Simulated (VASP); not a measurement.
# LaBiS₂O: electron bands

LaBiS₂O in the tetragonal space group P4/nmm, a = 4.041 Å and c = 14.126 Å. The plot shows bands calculated in VASP with the r²SCAN functional (6 × 6 × 2 k-points). Dots are the computed points. Zero is the top of the valence band.

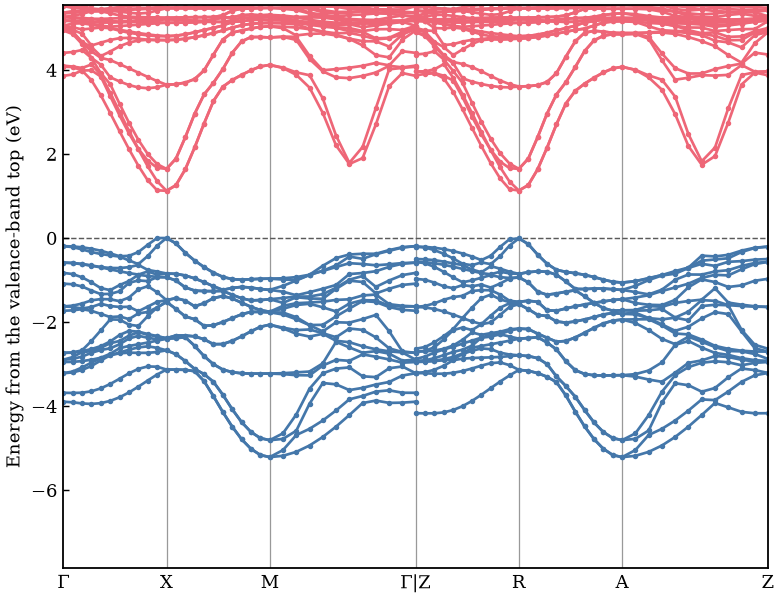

Both band edges lie at X on this path. The smallest gap on the path, 1.12 eV, is a vertical one to within 0.01 eV. Another maximum, at R, lies only 9 meV lower. Another minimum, at R, lies only 6 meV higher. The top valence bands (18 of them) reach down to −5.2 eV. Spin–orbit coupling is left out; with Bi in the crystal it would split and shift some of these bands, gaps included.

Measured cost: 20 min on 8 MPI ranks of AMD EPYC 7R43 (Zen 3), shared host (VASP, SCF and bands, r2SCAN, LaBiS2O, 10 atoms, k-mesh 6×6×2, cutoff 520 eV).
